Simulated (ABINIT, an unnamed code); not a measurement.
# A GW chain in ABINIT: Li2HN (Imm2), part 3 of 3

Wanted: ground state, empty states, screening and self-energy for Li2HN (Imm2).

ABINIT 10.8.3; LDA and many-body steps on it, plane waves. Known limits of the many-body steps: not at the basis limit; coarse k mesh.

So far. Step 3 (Bands along the symmetry lines): The gap is 2.659 eV, −0.001 eV from the run before at this level. Step 4 (Empty states on the mesh, 4×4×4 mesh, 39 bands): On this mesh the gap is 2.660 eV.

**5. Screening, 4×4×4 mesh, 35 bands, screening to 119.7 eV**

The RPA dielectric matrix is built and inverted for each q.

This step: RPA screening on LDA, plane waves, norm-conserving pseudopotentials.

run.abi reads:

```
acell 3*1.0 Angstrom
rprim 
  -1.773195000000 2.707375000000 1.727571000000
  1.773195000000 -2.707375000000 1.727571000000
  1.773195000000 2.707375000000 -1.727571000000
ntypat 3
znucl 3 1 7
natom 4
typat 1 1 2 3
xred 
  0.805913000000 0.522038000000 0.283875000000
  0.238163000000 0.522038000000 0.716125000000
  0.237489000000 0.237489000000 0.000000000000
  0.938435000000 0.938435000000 0.000000000000
pp_dirpath "pseudos"
pseudos "Li.upf, H.upf, N.upf"
ecut 36
ngkpt 4 4 4
nshiftk 1
shiftk 0 0 0
kptopt 1
chksymbreak 0
istwfk *1
occopt 1
irdwfk 1
optdriver 3
nband 35
ecuteps 4.4
inclvkb 2
awtr 1
symchi 1
indata_prefix "in"
outdata_prefix "out"
tmpdata_prefix "tmp"
```

Launch:

```
$ OMP_NUM_THREADS=1 mpirun -n 4 abinit run.abi > log
```

Numbers of over 12 decimals in the logs are rounded to 6 here.

What it wrote:

```text
.Version 10.8.3 of ABINIT. v10.8.2 released Aug 2026.

 Symmetries : space group Im m 2 (# 44); Bravais oI (body-center ortho.)
[... echo of the input left out ...]
== DATASET  1 ==================================================================
-   mpi_nproc: 4, omp_nthreads: 1 (-1 if OMP is not activated)

--- !DatasetInfo
iteration_state: {dtset: 1, }
dimensions: {natom: 4, nkpt: 18, mband: 35, nsppol: 1, nspinor: 1, nspden: 1, mpw: 2332, }
cutoff_energies: {ecut:  36.0, pawecutdg:  -1.0, }
electrons: {nelect:   1.20000000E+01, charge:   0.00000000E+00, occopt:   1.00000000E+00, tsmear:   1.00000000E-02, }

 SCREENING: Calculation of the susceptibility and dielectric matrices

 Based on a program developped by R.W. Godby, V. Olevano, G. Onida, and L. Reining.
 Incorporated in ABINIT by V. Olevano, G.-M. Rignanese, and M. Torrent.
.Using double precision arithmetic ; gwpc =  8

[... cell and pseudopotentials left out ...]
--------------------------------------------------------------------------------

 ==== K-mesh for the wavefunctions ====
 Number of points in the irreducible wedge :    18
[... list of points left out ...]
 Together with  4 symmetry operations and time-reversal symmetry
 yields    64 points in the full Brillouin Zone.

 ==== Q-mesh for the screening function ====
 Number of points in the irreducible wedge :    18
[... list of points left out ...]
 Together with  4 symmetry operations and time-reversal symmetry
 yields    64 points in the full Brillouin Zone.

 setmesh: FFT mesh size selected  =    45x   45x   45
          total number of points  =        91125

 vcoul_init : cutoff-mode = AUXILIARY_FUNCTION
 q-points for optical limit:   1
     1)      0.000010    0.000020    0.000030

- screening: taking advantage of time-reversal symmetry
- Maximum band index for partially occupied states nbvw = 6
- Remaining bands to be divided among processors   nbcw = 29
- Number of bands treated by each node ~7

 Number of electrons calculated from density =   12.0000; Expected =   12.0000
 average of density, n =  0.053602
 r_s =    1.6453
 omega_plasma =   22.3330 [eV]

 calculating chi0 at frequencies [eV] :
  1    0.000000E+00    0.000000E+00
  2    0.000000E+00    2.233302E+01

--------------------------------------------------------------------------------
  q-point number  1        q = ( 0.000000, 0.000000, 0.000000) [r.l.u.]
--------------------------------------------------------------------------------
[... chi0 elements left out ...]
 For q-point:  0.000010 0.000020 0.000030
  dielectric constant =   3.5019
  dielectric constant without local fields =   3.9140

  Average fulfillment of the sum rule on Im[epsilon] for q-point    1 :     49.16  [%]
[... wings left out ...]
  q-point number  2        q = ( 0.250000, 0.000000, 0.000000) [r.l.u.]
--------------------------------------------------------------------------------
[... chi0 elements left out ...]
  Average fulfillment of the sum rule on Im[epsilon] for q-point    2 :     68.31  [%]

 [... 16 further q-points ...]
```

This step gave:

- ε∞ with local fields, on this mesh, along the program's q direction: 3.502
- the same without local fields: 3.914
- plasma frequency: 22.33 eV
- plane waves in the screening matrix: 105

Local fields lower ε∞ by 11 %. On a Γ-centred mesh this coarse the value itself is usually too large, while a short band sum pulls it down.

**6. Self-energy, 4×4×4 mesh, 35 bands, screening to 119.7 eV**

The self-energy is evaluated for the states that the input lists, and the levels follow from it, in one-shot runs by the linearised quasiparticle equation.

This step: G0W0 on LDA, plane waves, norm-conserving pseudopotentials.

Changes to run.abi since step 5:

```diff
@@ -25,8 +25,17 @@
 irdwfk 1
-optdriver 3
+optdriver 4
 nband 35
+gwcalctyp 0
+ecutsigx 36
+symsigma 1
+nkptgw 2
+kptgw 
+  0.0000000000 0.0000000000 0.0000000000
+  0.5000000000 0.5000000000 0.5000000000
+bdgw 
+  5 8
+  5 8
 ecuteps 4.4
-inclvkb 2
-awtr 1
-symchi 1
+irdscr 1
+ppmodel 1
 indata_prefix "in"
```

What it wrote:

```text
.Version 10.8.3 of ABINIT. v10.8.2 released Aug 2026.

 Symmetries : space group Im m 2 (# 44); Bravais oI (body-center ortho.)
[... echo of the input left out ...]
== DATASET  1 ==================================================================
-   mpi_nproc: 4, omp_nthreads: 1 (-1 if OMP is not activated)

--- !DatasetInfo
iteration_state: {dtset: 1, }
dimensions: {natom: 4, nkpt: 18, mband: 35, nsppol: 1, nspinor: 1, nspden: 1, mpw: 2332, }
cutoff_energies: {ecut:  36.0, pawecutdg:  -1.0, }
electrons: {nelect:   1.20000000E+01, charge:   0.00000000E+00, occopt:   1.00000000E+00, tsmear:   1.00000000E-02, }

 SIGMA: Calculation of the GW corrections

 Based on a program developped by R.W. Godby, V. Olevano, G. Onida, and L. Reining.
 Incorporated in ABINIT by V. Olevano, G.-M. Rignanese, and M. Torrent.
.Using double precision arithmetic ; gwpc =  8

[... cell and pseudopotentials left out ...]
--------------------------------------------------------------------------------

 ==== K-mesh for the wavefunctions ====
 Number of points in the irreducible wedge :    18
[... list of points left out ...]
 Together with  4 symmetry operations and time-reversal symmetry
 yields    64 points in the full Brillouin Zone.

 ==== Q-mesh for screening function ====
 Number of points in the irreducible wedge :    18
[... list of points left out ...]
 Together with  4 symmetry operations and time-reversal symmetry
 yields    64 points in the full Brillouin Zone.

 vcoul_init : cutoff-mode = AUXILIARY_FUNCTION
 q-points for optical limit:   1
     1)      0.000010    0.000020    0.000030
 setmesh: FFT mesh size selected  =    45x   45x   45
          total number of points  =        91125

 Number of electrons calculated from density =   12.0000; Expected =   12.0000
 average of density, n =  0.053602
 r_s =    1.6453
 omega_plasma =   22.3330 [eV]

 === KS Band Gaps ===
  >>>> For spin  1
   Minimum direct gap =   2.8514 [eV], located at k-point      :   0.0000  0.0000  0.0000
   Fundamental gap    =   2.6601 [eV], Top of valence bands at :   0.0000  0.0000  0.0000
                                       Bottom of conduction at :   0.5000  0.5000  0.5000
 SIGMA fundamental parameters:
 PLASMON POLE MODEL  1
 number of plane-waves for SigmaX                 2309
 number of plane-waves for SigmaC and W            105
 number of plane-waves for wavefunctions          2309
 number of bands                                    35
 number of independent spin polarizations            1
 number of spinorial components                      1
 number of k-points in IBZ                          18
 number of q-points in IBZ                          18
 number of symmetry operations                       4
 number of k-points in BZ                           64
 number of q-points in BZ                           64
 number of frequencies for dSigma/dE                 9
 frequency step for dSigma/dE [eV]                0.25
 number of omega for Sigma on real axis              0
 max omega for Sigma on real axis  [eV]           0.00
 zcut for avoiding poles [eV]                     0.10

 EPSILON^-1 parameters (SCR file):
 dimension of the eps^-1 matrix on file            105
 dimension of the eps^-1 matrix used               105
 number of plane-waves for wavefunctions          2309
 number of bands                                    35
 number of q-points in IBZ                          18
 number of frequencies                               2
 number of real frequencies                          1
 number of imag frequencies                          1

 matrix elements of self-energy operator (all in [eV])

 Perturbative Calculation

--- !SelfEnergy_ee
iteration_state: {dtset: 1, }
kpoint     : [   0.000,    0.000,    0.000, ]
spin       : 1
KS_gap     :    2.851
QP_gap     :    4.540
Delta_QP_KS:    1.689
data: !SigmaeeData |
     Band     E0 <VxcDFT>   SigX SigC(E0)      Z dSigC/dE  Sig(E)    E-E0       E
        5   1.125 -15.927 -19.855   3.254   0.775  -0.290 -16.449  -0.522   0.603
        6   1.154 -15.926 -20.013   3.386   0.773  -0.293 -16.468  -0.542   0.612
        7   4.005 -10.745  -6.080  -3.263   0.819  -0.221  -9.598   1.147   5.152
        8   8.172  -9.922  -4.414  -3.598   0.829  -0.207  -8.340   1.582   9.754

--- !SelfEnergy_ee
iteration_state: {dtset: 1, }
kpoint     : [   0.500,    0.500,    0.500, ]
spin       : 1
KS_gap     :    3.971
QP_gap     :    5.879
Delta_QP_KS:    1.909
data: !SigmaeeData |
     Band     E0 <VxcDFT>   SigX SigC(E0)      Z dSigC/dE  Sig(E)    E-E0       E
        5  -0.879 -13.816 -18.474   3.392   0.772  -0.295 -14.793  -0.977  -1.856
        6  -0.157 -14.278 -18.628   3.393   0.772  -0.296 -15.017  -0.738  -0.895
        7   3.814  -9.280  -4.611  -3.257   0.829  -0.207  -8.110   1.170   4.984
        8   9.549 -10.723  -4.975  -3.854   0.815  -0.228  -9.180   1.543  11.092

== END DATASET(S) ==============================================================
================================================================================

 -outvars: echo values of variables after computation  --------
           etotal      0.0000000000E+00
            nband          35
             nkpt          18
          spgroup          44
 [... the other variables as echoed above ...]

 Calculation completed.
```

This step gave:

| Property | Result |
| --- | --- |
| G0W0 gap on the points computed | 4.372 eV |
| starting gap on the mesh | 2.660 eV |
| k of the valence top | 0, 0, 0 |
| k of the conduction bottom | 0.5, 0.5, 0.5 |
| Z at the valence top | 0.773 |
| Z at the conduction bottom | 0.829 |
| least direct G0W0 gap on the computed points | 4.54 eV |

The gap on the mesh goes from 2.66 eV to 4.37 eV, a correction of +1.71 eV.

Limits: finite bands, cutoff and mesh; coarse k mesh. v1 is the top filled band, c1 the lowest empty one. The levels before and after the correction (eV, zero at the valence-band top of each column):

```csv
,conduction bottom,valence top
Kohn-Sham,2.66,0.00
G0W0,4.37,0.00
```

```csv
,level,energy (eV)
Kohn-Sham,Γ v2,-0.029
Kohn-Sham,Γ v1,0.000
Kohn-Sham,Γ c1,2.851
Kohn-Sham,Γ c2,7.018
Kohn-Sham,(0.5 0.5 0.5) v2,-2.033
Kohn-Sham,(0.5 0.5 0.5) v1,-1.311
Kohn-Sham,(0.5 0.5 0.5) c1,2.660
Kohn-Sham,(0.5 0.5 0.5) c2,8.395
G0W0,Γ v2,-0.009
G0W0,Γ v1,0.000
G0W0,Γ c1,4.540
G0W0,Γ c2,9.142
G0W0,(0.5 0.5 0.5) v2,-2.468
G0W0,(0.5 0.5 0.5) v1,-1.507
G0W0,(0.5 0.5 0.5) c1,4.372
G0W0,(0.5 0.5 0.5) c2,10.480
```

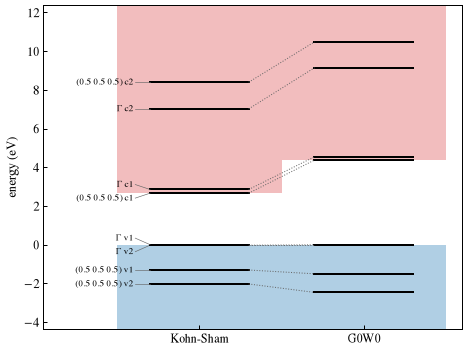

Levels before and after the correction. Shaded: valence and conduction bands.

**8. Results**

| Property | Result |
| --- | --- |
| LDA gap | 2.66 eV, indirect |
| G0W0 gap on the mesh | 4.37 eV |
| GW settings | 4×4×4 mesh, 35 bands, screening to 119.7 eV, Godby-Needs plasmon pole |
| known limits | not at the basis limit; coarse k mesh |

What this shows: G0W0 moves the gap on the mesh from 2.66 eV to 4.37 eV (+1.71 eV), with Z of 0.77 and 0.83 at the edges. Local fields lower the RPA ε∞ on this mesh from 3.91 to 3.50; a Γ-centred mesh this coarse tends to raise both, most where the direct gap is narrow, while a short band sum lowers them. Only 2 of the mesh's irreducible points were corrected, so a valley elsewhere could overtake. The dearest step here is «screening». Bands and cutoff are finite, so the gap is not at the basis limit. The miss can reach some tenths of an eV and take either sign; the mesh is an error of its own. In the G0W0 run levels were corrected at 2 k points alone, so a gap called «on the mesh» is the least over those, and an edge elsewhere would be missed. The 4×4×4 mesh is coarse for this cell, which bears on the long-range parts of exchange and screening.

[Paths, hosts, dates, memory and timing lines, banners, echoed tables and standing remarks are left out of the program output.]

[Logs are printed without paths, hosts, clocks, repeated set-up lines and the standing remarks that a program may print on its own settings, such as how far it seeks lower states.]

[Runs of the session that timed out or met a known fault of the program may be left out.]

[Hosts, paths, dates, database ids (printed as entryN), source tags and the programs' standing remarks are cut or masked in the printed files.]

[G0W0 gaps are taken among the corrected bands and points alone; a level outside them can change the order at an edge.]

[Where the unnamed code stands beside ABINIT at settings called matched, ABINIT's density can come from a denser mesh and the files from another edition; pairs whose starting gaps differed by over 0.03 eV were left out, so agreement reads better than it is.]
